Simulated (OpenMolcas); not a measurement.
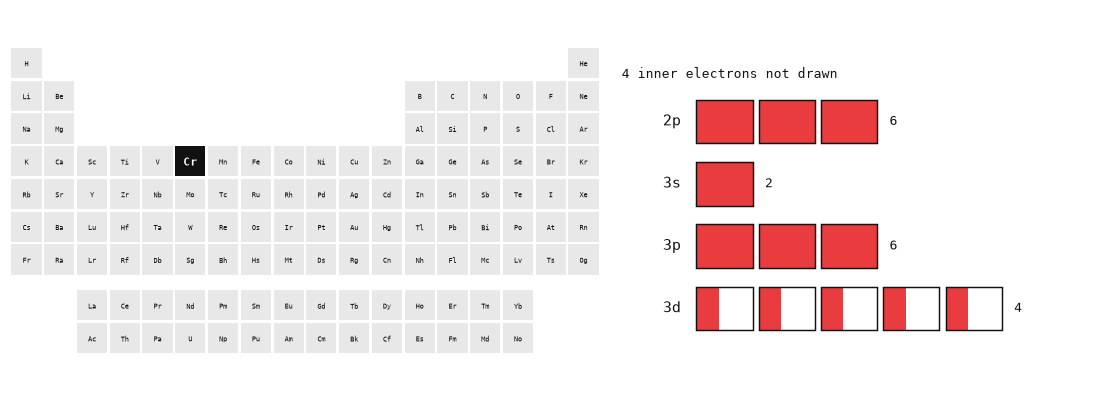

**Figure 1.** Left, the place of chromium in the periodic table; right, the outer shells of the leading configuration of the lowest level: a box for each of the 2l + 1 orbitals, shaded by the share of the shell that is filled, with the electron count at the right.

**Multiconfigurational calculation: Cr²⁺ (part 1 of 2)**

- system: Cr²⁺, among 6 point charges of −1.5 e at 2.32 Å, trigonal antiprism (D3d), axial distortion 1.19, whose field is part of the energies.
- method: state-averaged CASSCF, active space 4 electrons in the shell 3d, basis ANO-RCC-VTZP, DKH2 scalar Hamiltonian, spin-orbit coupling by RASSI with atomic mean-field integrals (OpenMolcas)

Input:
```
&GATEWAY
Coord
1

Cr 0.0 0.0 0.0
Basis=ANO-RCC-VTZP
Group=XYZ
NoMove
AngMom=0.0 0.0 0.0
AMFI
XField
3 Angstrom 0
0.000000 2.104945 0.975504 -1.500000
1.822936 -1.052472 0.975504 -1.500000
1.822936 1.052472 -0.975504 -1.500000
&SEWARD
&RASSCF
FileOrb=start.orb
Symmetry=1
Spin=5
nActEl=4 0 0
Inactive=3 6
Ras2=5 0
CIRoot=5 5 1
SDav=5
CIMx=300
Iter=120 100
PrWF=0.3
OrbListing=Nothing
MaxOrb=0
>>> COPY $Project.JobIph JOB001
&RASSCF
FileOrb=start.orb
Symmetry=1
Spin=3
nActEl=4 0 0
Inactive=3 6
Ras2=5 0
CIRoot=45 45 1
SDav=45
CIMx=300
Iter=120 100
PrWF=0.3
OrbListing=Nothing
MaxOrb=0
>>> COPY $Project.JobIph JOB002
&RASSCF
FileOrb=start.orb
Symmetry=1
Spin=1
nActEl=4 0 0
Inactive=3 6
Ras2=5 0
CIRoot=50 50 1
SDav=50
CIMx=300
Iter=120 100
PrWF=0.3
OrbListing=Nothing
MaxOrb=0
>>> COPY $Project.JobIph JOB003
&RASSI
NrOfJobIphs=3 5 45 50
1 2 3 4 5
1 2 3 4 5 6 7 8 9 10 11 12 13 14 15 16 17 18 19 20 21 22 23 24 25 26 27
28 29 30 31 32 33 34 35 36 37 38 39 40 41 42 43 44 45
1 2 3 4 5 6 7 8 9 10 11 12 13 14 15 16 17 18 19 20 21 22 23 24 25 26 27
28 29 30 31 32 33 34 35 36 37 38 39 40 41 42 43 44 45 46 47 48 49 50
IphNames
JOB001
JOB002
JOB003
EJob
SpinOrbit
DIPRint=1.0
SOCoupling=1000.0
Subsets=2
Property=9
'ANGMOM' 1 'ANGMOM' 2 'ANGMOM' 3 'MLTPL  1' 1 'MLTPL  1' 2 'MLTPL  1' 3
'AMFI' 1 'AMFI' 2 'AMFI' 3
SOProperty=3
'ANGMOM' 1 'ANGMOM' 2 'ANGMOM' 3
```

The file start.orb holds starting orbitals from an earlier step. A driver script formed the levels outside the program, from RASSI's spin-orbit matrix and the active-space energies, averaged over the components of each term or state.

Command:
```bash
OMP_NUM_THREADS=1 MOLCAS_MEM=1689 MOLCAS_PROJECT=a pymolcas a.inp > a.log  # once for each step of the input, in one work folder
```

Log (extracts):
```
--- SEWARD ---
Basis set label: CR.ANO-RCC...6S5P3D2F1G.

      Electronic valence basis set:
      ------------------
      Associated Effective Charge  24.000000 au
      Associated Actual Charge     24.000000 au
      Nuclear Model: Point charge

      Shell  nPrim  nBasis  Cartesian Spherical Contaminant
         s      21       6        X
         p      15       5        X
         d      10       3                 X
         f       6       2                 X
         g       4       1                 X
                  Relativistic Douglas-Kroll-Hess integrals:
                    - DKH order of Hamiltonian: 2
                    - DKH order of Properties : 0
                  Atomic mean-field integrals
--- RASSCF ---
Wave function specifications:
      -----------------------------

      Number of closed shell electrons          18
      Number of electrons in active shells       4
      Max number of holes in RAS1 space          0
      Max nr of electrons in RAS3 space          0
      Number of inactive orbitals                9
      Number of active orbitals                  5
      Number of secondary orbitals              45
      Spin quantum number                      2.0
      State symmetry                             1
Orbital specifications:
      -----------------------

      Symmetry species                           1   2
                                                ag  au
      Frozen orbitals                            0   0
      Inactive orbitals                          3   6
      Active orbitals                            5   0
      RAS1 orbitals                              0   0
      RAS2 orbitals                              5   0
      RAS3 orbitals                              0   0
      Secondary orbitals                        22  23
      Deleted orbitals                           0   0
      Number of basis functions                 30  29
      Number of CSFs                             5
      Number of root(s) required                 5
      Iter CI   SX   CI       RASSCF       Energy    max ROT     max BLB   max BLB  Level Ln srch  Step   QN
          iter iter root      energy       change     param      element    value   shift minimum  type update
 Nr of preliminary CI iterations:   1
      Total energies have been shifted. Add                -1000.00 au
        1   1   13    0   -52.89494009    0.00E+00  -1.35E-01*   4  10 2 -1.73E-01*  0.28   0.00    SX    NO
        2   1   13    0   -52.96921300   -7.43E-02* -3.53E-02    6  12 2  1.43E-01*  0.47   0.00    SX    NO
        3   1   12    0   -52.97963254   -1.04E-02*  1.63E-02    4  10 2 -4.04E-02*  0.39   0.00    SX    NO
        4   1   12    0   -52.98123171   -1.60E-03* -1.05E-02    6  12 2  2.15E-02*  0.42   0.00    SX    NO
        5   1   11    0   -52.98155200   -3.20E-04*  3.38E-03    4  10 2 -8.09E-03*  0.41   0.77    QN   YES
        6   1   10    0   -52.98162439   -7.24E-05*  4.50E-03    6   9 1 -1.31E-03*  0.41   1.31    QN   YES
        7   1    9    0   -52.98163856   -1.42E-05* -2.28E-03    6   9 1 -4.76E-04*  0.41   1.36    QN   YES
        8   1    9    0   -52.98164061   -2.05E-06* -2.21E-04    6  14 1 -1.26E-04*  0.41   1.12    QN   YES
        9   1    7    0   -52.98164067   -6.01E-08* -1.76E-05    8  16 1 -2.20E-05   0.41   1.13    QN   YES
       10   1    5    0   -52.98164068   -2.06E-09  -4.25E-06    6  12 2 -7.88E-06   0.41   1.14    QN   YES
      Convergence after 10 iterations
       11   1    5    0   -52.98164068   -7.96E-11  -4.25E-06    6  12 2 -1.48E-06   0.41   1.14    QN   YES
      Natural orbitals and occupation numbers for root  1
      sym 1:   1.000000   1.000000   1.000000   1.000000   0.000000
      Natural orbitals and occupation numbers for root  2
      sym 1:  -0.000000   1.000000   1.000000   1.000000   1.000000
      Natural orbitals and occupation numbers for root  3
      sym 1:   1.000000   1.000000   1.000000  -0.000000   1.000000
::    RASSCF root number  1 Total energy:  -1052.99612698
::    RASSCF root number  2 Total energy:  -1052.99612697
::    RASSCF root number  3 Total energy:  -1052.97570212
::    RASSCF root number  4 Total energy:  -1052.97570209
::    RASSCF root number  5 Total energy:  -1052.96454522
--- RASSCF ---
Wave function specifications:
      -----------------------------

      Number of closed shell electrons          18
      Number of electrons in active shells       4
      Max number of holes in RAS1 space          0
      Max nr of electrons in RAS3 space          0
      Number of inactive orbitals                9
      Number of active orbitals                  5
      Number of secondary orbitals              45
      Spin quantum number                      1.0
      State symmetry                             1
Orbital specifications:
      -----------------------

      Symmetry species                           1   2
                                                ag  au
      Frozen orbitals                            0   0
      Inactive orbitals                          3   6
      Active orbitals                            5   0
      RAS1 orbitals                              0   0
      RAS2 orbitals                              5   0
      RAS3 orbitals                              0   0
      Secondary orbitals                        22  23
      Deleted orbitals                           0   0
      Number of basis functions                 30  29
      Number of CSFs                            45
      Number of root(s) required                45
      Iter CI   SX   CI       RASSCF       Energy    max ROT     max BLB   max BLB  Level Ln srch  Step   QN
          iter iter root      energy       change     param      element    value   shift minimum  type update
 Nr of preliminary CI iterations:   1
      Total energies have been shifted. Add                -1000.00 au
        1   1   12    0   -52.84261054    0.00E+00   1.80E-02    4  12 1 -1.74E-02*  0.40   0.00    SX    NO
        2   1   12    0   -52.84399419   -1.38E-03* -3.26E-03    4  12 2 -1.68E-02*  0.38   0.00    SX    NO
        3   1   11    0   -52.84413812   -1.44E-04* -3.09E-03    6  14 1 -2.47E-03*  0.39   0.00    SX    NO
        4   1   10    0   -52.84416058   -2.25E-05* -9.71E-04    4  12 2 -2.68E-03*  0.38   0.00    SX    NO
        5   1   10    0   -52.84416495   -4.36E-06* -7.74E-04    4  12 2  6.84E-04*  0.38   0.80    QN   YES
        6   1    8    0   -52.84416605   -1.10E-06* -3.10E-04    6   9 1 -1.75E-04*  0.38   1.40    LS   YES
        7   1    9    0   -52.84416614   -9.83E-08*  4.21E-04    6  10 2 -1.85E-04*  0.38   1.00    QN   YES
        8   1    9    0   -52.84416626   -1.19E-07*  2.14E-04    6  10 1  4.65E-05   0.38   1.51    LS   YES
        9   1    8    0   -52.84416628   -1.54E-08*  4.07E-05    4  12 2  6.78E-05   0.38   1.00    QN   YES
       10   1    7    0   -52.84416628   -5.46E-09   2.14E-05    4  12 2  2.05E-05   0.38   1.45    QN   YES
      Convergence after 10 iterations
       11   1    7    0   -52.84416629   -5.99E-10   2.14E-05    6  10 1  5.52E-07   0.38   1.45    QN   YES
      Natural orbitals and occupation numbers for root  1
      sym 1:   0.995547   0.148152   1.712601   0.148152   0.995547
      Natural orbitals and occupation numbers for root  2
      sym 1:   0.948481   0.200134   1.047612   0.474323   1.329450
      Natural orbitals and occupation numbers for root  3
      sym 1:   1.321943   0.198727   1.071076   0.476355   0.931900
::    RASSCF root number  1 Total energy:  -1052.91106195
::    RASSCF root number  2 Total energy:  -1052.90566495
::    RASSCF root number  3 Total energy:  -1052.90566494
::    RASSCF root number  4 Total energy:  -1052.90398231
::    RASSCF root number  5 Total energy:  -1052.90087079
::    RASSCF root number  6 Total energy:  -1052.90087078
::    RASSCF root number  7 Total energy:  -1052.89884669
::    RASSCF root number  8 Total energy:  -1052.89884669
::    RASSCF root number  9 Total energy:  -1052.89625232
::    RASSCF root number 10 Total energy:  -1052.89261780
::    RASSCF root number 11 Total energy:  -1052.89212003
::    RASSCF root number 12 Total energy:  -1052.89212003
::    RASSCF root number 13 Total energy:  -1052.88450341
::    RASSCF root number 14 Total energy:  -1052.88450340
::    RASSCF root number 15 Total energy:  -1052.88409153
::    RASSCF root number 16 Total energy:  -1052.88092811
::    RASSCF root number 17 Total energy:  -1052.87701699
::    RASSCF root number 18 Total energy:  -1052.87701698
::    RASSCF root number 19 Total energy:  -1052.87343210
::    RASSCF root number 20 Total energy:  -1052.87305829
::    RASSCF root number 21 Total energy:  -1052.87305829
::    RASSCF root number 22 Total energy:  -1052.86898667
::    RASSCF root number 23 Total energy:  -1052.86898666
::    RASSCF root number 24 Total energy:  -1052.86809132
::    RASSCF root number 25 Total energy:  -1052.86538718
::    RASSCF root number 26 Total energy:  -1052.86538718
::    RASSCF root number 27 Total energy:  -1052.86169199
::    RASSCF root number 28 Total energy:  -1052.86032972
::    RASSCF root number 29 Total energy:  -1052.85724694
::    RASSCF root number 30 Total energy:  -1052.85724693
--- RASSCF ---
Wave function specifications:
      -----------------------------

      Number of closed shell electrons          18
      Number of electrons in active shells       4
      Max number of holes in RAS1 space          0
      Max nr of electrons in RAS3 space          0
      Number of inactive orbitals                9
      Number of active orbitals                  5
      Number of secondary orbitals              45
      Spin quantum number                      0.0
      State symmetry                             1
Orbital specifications:
      -----------------------

      Symmetry species                           1   2
                                                ag  au
      Frozen orbitals                            0   0
      Inactive orbitals                          3   6
      Active orbitals                            5   0
      RAS1 orbitals                              0   0
      RAS2 orbitals                              5   0
      RAS3 orbitals                              0   0
      Secondary orbitals                        22  23
      Deleted orbitals                           0   0
      Number of basis functions                 30  29
      Number of CSFs                            50
      Number of root(s) required                50
      Iter CI   SX   CI       RASSCF       Energy    max ROT     max BLB   max BLB  Level Ln srch  Step   QN
          iter iter root      energy       change     param      element    value   shift minimum  type update
 Nr of preliminary CI iterations:   1
      Total energies have been shifted. Add                -1000.00 au
        1   1   11    0   -52.77621768    0.00E+00   6.71E-03    7  15 1 -6.47E-03*  0.38   0.00    SX    NO
        2   1   11    0   -52.77657363   -3.56E-04* -1.07E-03    4  12 2 -8.71E-03*  0.37   0.00    SX    NO
        3   1   10    0   -52.77661173   -3.81E-05* -1.12E-03    5  11 2  1.46E-03*  0.37   0.00    SX    NO
        4   1   10    0   -52.77661809   -6.36E-06* -3.12E-04    4  12 2 -1.50E-03*  0.37   0.00    SX    NO
        5   1   10    0   -52.77661940   -1.31E-06* -2.53E-04    4  12 2  4.44E-04*  0.37   0.76    QN   YES
        6   1    7    0   -52.77661974   -3.48E-07*  2.31E-04    6   9 1 -6.01E-05   0.37   1.28    QN   YES
        7   1    8    0   -52.77661980   -5.54E-08*  9.81E-05    6  10 2 -2.43E-05   0.37   1.31    QN   YES
        8   1    7    0   -52.77661981   -7.86E-09   1.32E-05    4  15 2  7.16E-06   0.37   1.19    QN   YES
      Convergence after  8 iterations
        9   1    7    0   -52.77661981   -5.80E-10   1.32E-05    4   9 2 -2.54E-06   0.37   1.19    QN   YES
      Natural orbitals and occupation numbers for root  1
      sym 1:   0.306815   0.317543   1.254810   1.296266   0.824566
      Natural orbitals and occupation numbers for root  2
      sym 1:   0.280400   0.337288   0.942869   1.028799   1.410643
      Natural orbitals and occupation numbers for root  3
      sym 1:   0.314254   0.314255   1.273964   0.823565   1.273962
::    RASSCF root number  1 Total energy:  -1052.86284123
::    RASSCF root number  2 Total energy:  -1052.86284123
::    RASSCF root number  3 Total energy:  -1052.86275783
::    RASSCF root number  4 Total energy:  -1052.86200137
::    RASSCF root number  5 Total energy:  -1052.86200137
::    RASSCF root number  6 Total energy:  -1052.85709584
::    RASSCF root number  7 Total energy:  -1052.85533057
::    RASSCF root number  8 Total energy:  -1052.85451241
::    RASSCF root number  9 Total energy:  -1052.85451241
::    RASSCF root number 10 Total energy:  -1052.84923809
::    RASSCF root number 11 Total energy:  -1052.84923809
::    RASSCF root number 12 Total energy:  -1052.84881888
::    RASSCF root number 13 Total energy:  -1052.84310001
::    RASSCF root number 14 Total energy:  -1052.84310001
::    RASSCF root number 15 Total energy:  -1052.84265966
::    RASSCF root number 16 Total energy:  -1052.83793219
::    RASSCF root number 17 Total energy:  -1052.83793219
::    RASSCF root number 18 Total energy:  -1052.83369604
::    RASSCF root number 19 Total energy:  -1052.83176169
::    RASSCF root number 20 Total energy:  -1052.83176169
::    RASSCF root number 21 Total energy:  -1052.82714702
::    RASSCF root number 22 Total energy:  -1052.82431346
::    RASSCF root number 23 Total energy:  -1052.81915300
::    RASSCF root number 24 Total energy:  -1052.81470878
::    RASSCF root number 25 Total energy:  -1052.81470877
::    RASSCF root number 26 Total energy:  -1052.80201048
::    RASSCF root number 27 Total energy:  -1052.80201048
::    RASSCF root number 28 Total energy:  -1052.79690668
::    RASSCF root number 29 Total energy:  -1052.79297072
::    RASSCF root number 30 Total energy:  -1052.78453711
```

(Continued in part 2.) Outcome of the run: converged.

Run time: the OpenMolcas run behind this needed 23 s of wall time on one thread (processor not recorded).
